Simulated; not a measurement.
Single-point calculation, with input and output: Ti3Si

- system: Ti3Si (Fmmm, 4 atoms in the cell)
- method: DFT PBE, scalar-relativistic, plane waves, PAW, PAW set soft_1, spin-polarised

The structure derives from a Materials Project entry. Figures and captions count atoms from 1; the log counts them from 0 in places.

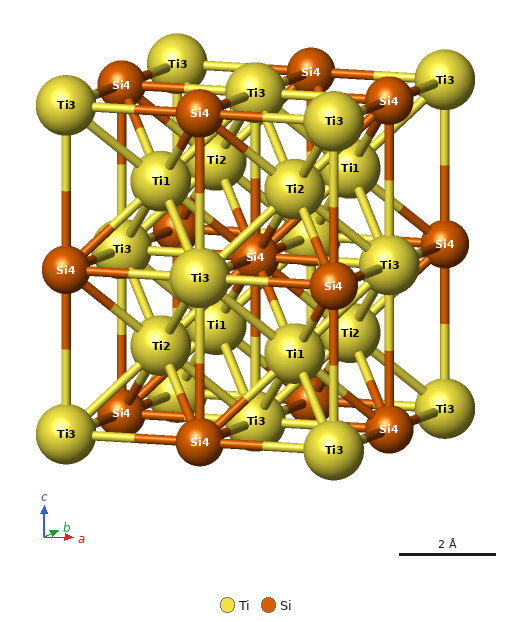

Fig. 1: The structure (ball-and-stick view of the cell 4 times as large as that of the calculation, set on its symmetry axes, seen slightly off an axis; atoms are numbered from 1 in the order of the input).

## Input
```yaml
crystal:
  lattice:
    - [0.0, 3.144356, 3.49023516]
    - [3.02644265, 0.0, 3.49023516]
    - [3.02644265, 3.144356, 0.0]
  atoms:
    - { symbol: Ti, position: [0.75, 0.75, 0.75], spin: 0.2 }
    - { symbol: Ti, position: [0.25, 0.25, 0.25], spin: 0.2 }
    - { symbol: Ti, position: [0.0, 0.0, 0.0], spin: 0.92 }
    - { symbol: Si, position: [0.5, 0.5, 0.5] }
basis:
  ecutwfc: 520.0
kpoints:
  mp_grid: { grid: [12, 12, 12] }
hamiltonian:
  xc: pbe
  pseudopotentials: { kind: paw, paw: { folder: soft_1 } }
scf:
  occupations: { method: gaussian, width: 0.15 }
output:
  forces: true
  stress: true
  eigenvalues: true
  populations: true
  write_density: true
  write_potential: true
  elf: true
  volumetric_format: npy
magnetization:
  spin_polarized: true
```

Hardware: 4 threads of Intel Xeon (Granite Rapids), 32 GiB of memory available, shared host.

Command:
```bash
dft run input.yaml --threads 4 --pin off --max-ram 8192MiB --backend cpu --events-out ev --progress --plain --runs-dir out
```

## Log
```
Engine: dft, x86_64-unknown-linux-gnu
Pseudopotentials: kind: paw
Pseudopotential: Ti, paw, valence charge 12, recommended cutoff 420 eV (normal), [file]
Pseudopotential: Si, paw, valence charge 4, recommended cutoff 420 eV (normal), [file]
Functional definition: PBE
  parameter kappa = 0.804
  parameter beta = 0.06672455060314922
  exchange = pbe_x(kappa = kappa, mu = beta*pi^2/3)
  correlation = pbe_c(beta = beta)
Crystal: 4 atoms, lattice volume = 66.428 Å³
Basis set: ecut = 520 eV, 1789 PW (Γ), exchange–correlation on 72×72×72 points (8 copies of the dense FFT grid, shifted against one another)
Bands: 25, of which v1, the nominal top of the filled ones, is band 20 counted from 1 (19 counted from 0)
Symmetry: 8 space group operations
Space group: Fmmm (ITA 69), of the structure as read, at distance tolerance 4.0e-5 Å
Magnetic group: BNS 69.521 (UNI 619), of the structure as read, at distance tolerance 4.0e-5 Å
k-points: 280 of 1728
Non-local potential: Ti, projectors of the file, l = 0: 3, l = 1: 2, l = 2: 3, l = 3: 1
Non-local potential: Si, projectors of the file, l = 0: 2, l = 1: 2, l = 2: 1
PAW form: soft (Blöchl's): semilocal exchange-correlation on the pseudo side does not see the compensation charge
PAW one-centre angular grid: Ti, 590 points (default); XC on 64 Gauss nodes
PAW one-centre angular grid: Si, 110 points (default); XC on 64 Gauss nodes
Initial density: superposition of atomic densities (chi_scale 0.1, normalization cell)
Starting moments: Σ|m| = 1.32 μB on 3 of 4 sites
Initial wavefunctions: pseudopotential atomic-orbital guess
Functional: x = pbe(κ = 0.804, μ = 0.2195149727645171), c = pbe(β = 0.06672455060314922)
SCF iter   1: F=—  HF=-8136.294146 eV  |F-HF|=—  |Δ(HF+E_count)|=         —  Δρ=3.58e-2 (↑3.58e-2 ↓2.02e-2)  dr2=1.45e0  dr2_m=1.67e-1  M=0.538 μB ∫|m|=0.589 μB  β_m=0.30  ethr=3.10e-3  ⟨swp⟩=5.2  Hψ=51792  notcnv=0
Mixer restart at iter 1: flushing history
preconditioner: auto → Kerker (q_TF=auto, 2.507 Å⁻¹)  [metal: Δε(μ)=0.001 eV  Ē_g=4.177 eV  σ=0.150 eV  W_gap=0.00  n_scr=14 (ndim 8)  ℏωp=18.2 eV  f_vac=0.000  D(μ)=6.14/eV (n_scr^D=62)]
spin=Collinear: Kerker preconditioning applied to the charge; magnetization (m = ρ↑ − ρ↓) channel mixes plain (no charge-response kernel on spin).
SCF iter   2: F=—  HF=-8135.808924 eV  |F-HF|=—  |Δ(HF+E_count)|=   4.85e-1  Δρ=2.22e-2 (↑2.22e-2 ↓1.32e-2)  dr2=5.67e-1  dr2_m=6.72e-2  M=0.634 μB ∫|m|=0.676 μB  β_m=0.53  ethr=3.10e-3  ⟨swp⟩=2.0  Hψ=20851  notcnv=0
SCF iter   3: F=—  HF=-8135.914097 eV  |F-HF|=—  |Δ(HF+E_count)|=   1.05e-1  Δρ=4.83e-3 (↑4.83e-3 ↓3.75e-3)  dr2=4.70e-2  dr2_m=1.39e-3  M=0.828 μB ∫|m|=0.857 μB  β_m=0.76  ethr=1.42e-3  ⟨swp⟩=2.7  Hψ=23134  notcnv=0
SCF iter   4: F=—  HF=-8135.993958 eV  |F-HF|=—  |Δ(HF+E_count)|=   7.99e-2  Δρ=3.04e-3 (↑2.81e-3 ↓3.04e-3)  dr2=1.24e-3  dr2_m=4.89e-3  M=1.041 μB ∫|m|=1.067 μB  β_m=0.88  ethr=1.17e-4  ⟨swp⟩=2.1  Hψ=21759  notcnv=0
SCF iter   5: F=—  HF=-8135.996313 eV  |F-HF|=—  |Δ(HF+E_count)|=   2.35e-3  Δρ=2.72e-3 (↑2.72e-3 ↓2.43e-3)  dr2=4.30e-4  dr2_m=3.92e-3  M=1.163 μB ∫|m|=1.194 μB  β_m=0.94  ethr=3.10e-6  ⟨swp⟩=2.0  Hψ=27342  notcnv=0
SCF iter   6: F=—  HF=-8136.000049 eV  |F-HF|=—  |Δ(HF+E_count)|=   3.74e-3  Δρ=1.30e-3 (↑1.30e-3 ↓6.18e-4)  dr2=1.79e-3  dr2_m=3.18e-4  M=1.450 μB ∫|m|=1.504 μB  β_m=0.97  ethr=1.07e-6  ⟨swp⟩=3.0  Hψ=28890  notcnv=0
SCF iter   7: F=—  HF=-8136.000760 eV  |F-HF|=—  |Δ(HF+E_count)|=   7.12e-4  Δρ=5.62e-4 (↑5.62e-4 ↓3.96e-4)  dr2=2.92e-4  dr2_m=6.87e-5  M=1.497 μB ∫|m|=1.558 μB  β_m=0.84  ethr=1.07e-6  ⟨swp⟩=2.0  Hψ=26691  notcnv=0
SCF iter   8: F=—  HF=-8136.000886 eV  |F-HF|=—  |Δ(HF+E_count)|=   1.26e-4  Δρ=1.50e-4 (↑1.50e-4 ↓1.33e-4)  dr2=6.33e-6  dr2_m=1.12e-5  M=1.488 μB ∫|m|=1.548 μB  β_m=0.92  ethr=7.31e-7  ⟨swp⟩=2.0  Hψ=24319  notcnv=0
SCF iter   9: F=—  HF=-8136.000899 eV  |F-HF|=—  |Δ(HF+E_count)|=   1.33e-5  Δρ=6.50e-5 (↑2.46e-5 ↓6.50e-5)  dr2=2.77e-6  dr2_m=9.82e-7  M=1.493 μB ∫|m|=1.556 μB  β_m=0.96  ethr=1.58e-8  ⟨swp⟩=2.1  Hψ=24655  notcnv=0
SCF iter  10: F=—  HF=-8136.000901 eV  |F-HF|=—  |Δ(HF+E_count)|=   1.90e-6  Δρ=1.84e-5 (↑1.84e-5 ↓1.01e-5)  dr2=1.83e-7  dr2_m=1.07e-7  M=1.496 μB ∫|m|=1.559 μB  β_m=0.98  ethr=6.92e-9  ⟨swp⟩=2.5  Hψ=24462  notcnv=0
SCF iter  11: F=—  HF=-8136.000901 eV  |F-HF|=—  |Δ(HF+E_count)|=   1.33e-7  Δρ=5.42e-6 (↑5.42e-6 ↓3.32e-6)  dr2=1.90e-8  dr2_m=8.91e-9  M=1.495 μB ∫|m|=1.558 μB  β_m=0.99  ethr=4.56e-10  ⟨swp⟩=2.0  Hψ=18785  notcnv=0
iter 12 met the thresholds in force, and the SCF goes on: an eigenvalue changes by 0.52 meV, over its tolerance of 0.50 meV (output.eigenvalues, Limitations)
SCF iter  12: F=-8136.000901 eV  HF=-8136.000901 eV  |F-HF|=1.27e-8  |Δ(HF+E_count)|=   3.10e-9  Δρ=1.83e-6 (↑1.83e-6 ↓1.74e-6)  dr2=1.38e-8  dr2_m=1.61e-10  M=1.495 μB ∫|m|=1.558 μB  β_m=1.00  ethr=4.76e-11  ⟨swp⟩=4.9  Hψ=75724  notcnv=0
SCF iter  13: F=-8136.000901 eV  HF=-8136.000901 eV  |F-HF|=8.00e-11  |Δ(HF+E_count)|=  7.19e-10  Δρ=2.77e-7 (↑1.53e-7 ↓2.77e-7)  dr2=1.02e-10  dr2_m=1.53e-11  M=1.495 μB ∫|m|=1.558 μB  ethr=3.46e-11  ⟨swp⟩=4.6  Hψ=61394  notcnv=0
SCF 1 converged in 13 iterations: F = -8136.000901 eV  dr2 = 1.02e-10
  greatest PAW one-centre occupation: 0.999 electrons in one spin orbital (limit 2), on the Ti atom at site 2 (counted from 0), in its partial waves of l = 0
```

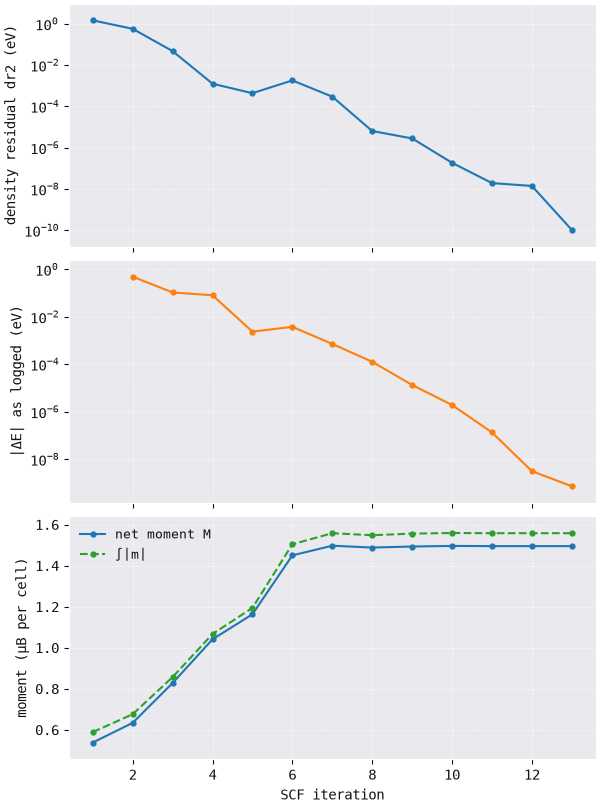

Fig. 2: Convergence of the self-consistent field: density residual dr2, size of the energy change and magnetic moment against the SCF iteration. The residual comes down, with one marked jump up, by a factor of about 4, at step 6. The net moment goes from 0.5 to 1.5 μB per cell.

```
the search or the solves at the SCF's close seem to have found levels that the self-consistency loop had missed (the run counts 2). By its estimate they hold under 1e-12 electrons; where the run keeps them, the occupations were computed again with them
SCF converged after 13 iterations
an eigenvalue changed by more than its tolerance at an iteration that met the thresholds in force, so the SCF went on 1 time: the last check found none over its tolerance
Magnetization: 1.4953 μB (20.7476 up, 19.2524 down)
Absolute magnetization: 1.5610 μB (∫|ρ↑−ρ↓|, with the PAW one-centre terms)
Spin contamination: 0.0515 ħ² per cell (⟨S²⟩ above its minimum at these occupations)
Per-site moments (μB) at R_I (Å): [(0.19351144312174304, 1.1525679477832458), (0.19351144312174315, 1.152567947783246), (0.7799863727672709, 1.1525679477832458), (-0.025103539258191847, 1.1525679477832458)]
Free energy (F): -8136.000901 eV
Harris-Foulkes:  -8136.000901 eV  (|F-HF|=8.00e-11)
Internal energy: -8135.945614 eV  (E = F + TS)
E sigma→0 (E₀):  -8135.973257 eV
Entropy (-TS):   -0.055288 eV (-13.822 meV/atom)
Fermi energy:    12.626651 eV
--- Per-component energies (eV) ---
  E_band       = -466.320996
  E_kinetic    = 884.399855
  E_local      = -2900.134834  (includes V_loc(G=0)·N_el)
  E_nonlocal   = 205.219647
  E_hartree    = 1176.247869
  E_xc         = -404.832697
  E_vxc        = -484.144798  (∫ρ·V_xc dr)
  E_paw        = -3638.864590  (= ΣΔE_a)
  E_vpaw       = -524.156353  (= ΣTr[D̂ρ^β])
  E_aug_tail   = -0.000075  (compensation charges beyond the density's cutoff)
  E_ewald      = -3457.980789
  E_smearing   = -0.055288  (= −TS)
  E_closure    = 0.000000  (closes the sum)
  Σ components = -8136.000901   (vs F -8136.000901, Δ=0.00e0)
--- Forces (eV/Å), atoms counted from 1 ---
  atom   1  Ti    -0.00000000     0.00000000     0.00000000
  atom   2  Ti     0.00000000     0.00000000     0.00000000
  atom   3  Ti     0.00000000     0.00000000     0.00000000
  atom   4  Si     0.00000000     0.00000000     0.00000000
  max |Σ_I F_I| component: 2.52e-29 eV/Å
--- Stress (GPa, compression-positive) ---
       -6.171672       0.000000       0.000000
        0.000000      -9.151869       0.000000
        0.000000       0.000000      -6.416184
  P = ⅓ Tr σ = -7.2466 GPa (-72.466 kbar)
--- Band table (eV; the first three rows and the last of 560) ---
  k-point 0 ↑: bands = ["-44.1525", "-44.0475", "-43.9492", "-20.5757", "-20.4864", "-20.4488", "-20.4446", "-20.4229", "-20.4004", "-20.1379", "-20.1172", "-20.1069", "3.3540", "9.8743", "10.0095", "10.0594", "10.4415", "10.9060", "12.0469", "12.2187", "12.2271", "14.0459", "14.5303", "14.6498", "14.9315"]
  k-point 1 ↑: bands = ["-44.1498", "-44.0483", "-43.9511", "-20.5774", "-20.5022", "-20.4685", "-20.4350", "-20.4110", "-20.3784", "-20.1409", "-20.1212", "-20.1072", "3.4225", "9.7608", "9.9168", "10.0107", "10.5700", "11.0037", "12.0170", "12.1987", "12.2065", "14.2351", "14.3002", "14.5119", "14.8155"]
  k-point 2 ↑: bands = ["-44.1421", "-44.0506", "-43.9566", "-20.5799", "-20.5275", "-20.4962", "-20.4159", "-20.3960", "-20.3410", "-20.1555", "-20.1283", "-20.1048", "3.6205", "9.3924", "9.7902", "9.9533", "10.8552", "11.2390", "11.8979", "12.1624", "12.1710", "13.8755", "14.2443", "14.5702", "14.7099"]
  k-point 279 ↓: bands = ["-43.9302", "-43.8921", "-43.3280", "-20.3787", "-20.3472", "-20.2836", "-20.1713", "-20.1138", "-20.0632", "-19.6395", "-19.5669", "-19.5528", "4.7831", "7.9839", "10.4815", "10.7580", "11.1186", "11.1275", "12.1100", "12.1826", "12.2214", "13.7570", "14.1896", "14.3876", "14.8543"]
--- Löwdin populations: 4 sites ---
  site symbol       q [e]    m [muB]
     0     Ti     11.5773     0.2264
     1     Ti     11.5773     0.2264
     2     Ti     11.7797     1.0004
     3     Si      4.6877    -0.0306
  spilling = 0.009451 (of n_electrons = 40.000000)
```

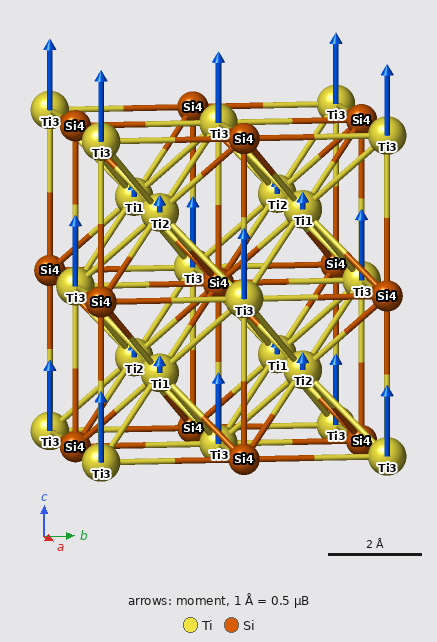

Fig. 3: Magnetic moments of the sites as blue arrows (ball-and-stick view of the cell 4 times as large as that of the calculation, set on its symmetry axes, seen slightly off an axis; atoms are numbered from 1 in the order of the input); small moments hardly show. The run is collinear, so the axis drawn is arbitrary. Site moments: Ti3 (0.78 μB); Ti1, Ti2 (0.19 μB). They are counted near the atoms and needn't add up to the moment of the cell.

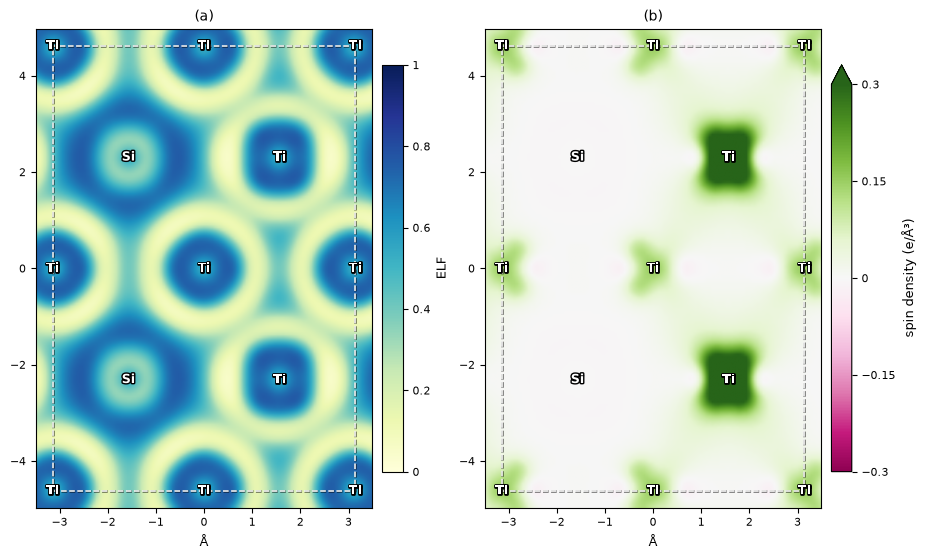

Fig. 4: (a) ELF; (b) spin density on the (101) plane of the conventional cell. Atoms in the plane: Ti and Si. Ti–Ti (2.79 Å): the ELF is about 0.25 at the midpoint; no localised pair between them. Ti–Si (2.79 Å): the ELF is about 0.35 at the midpoint. Ti–Si (3.14 Å): the ELF is about 0.45 at the midpoint. The strong features right at Ti lie inside the PAW spheres (semicore, d or f shells) and say nothing about bonding. The cell of the calculation (4 atoms) carries 1.5 μB net. In a PAW calculation such maps are meaningful between the atoms, not at the nuclei.

## Results in brief

```csv
quantity,value
outcome,converged
space group (tolerance 0.01 Å),Fmmm (69)
electrons treated,40
free energy,−8136.0009 eV
Fermi energy,12.627 eV
gap on the k-point mesh,none (metallic)
net moment of the cell,1.50 μB
integrated absolute moment,1.56 μB
pressure,−7.25 GPa
largest force (length of the vector),under 0.001 eV/Å
wall time,21 s (CPU time 77 s)
peak memory,1.1 GiB
```

The electronic state found may not be the lowest one. The cell is under a tension of 7.2 GPa at this level, so it is not at its equilibrium volume.
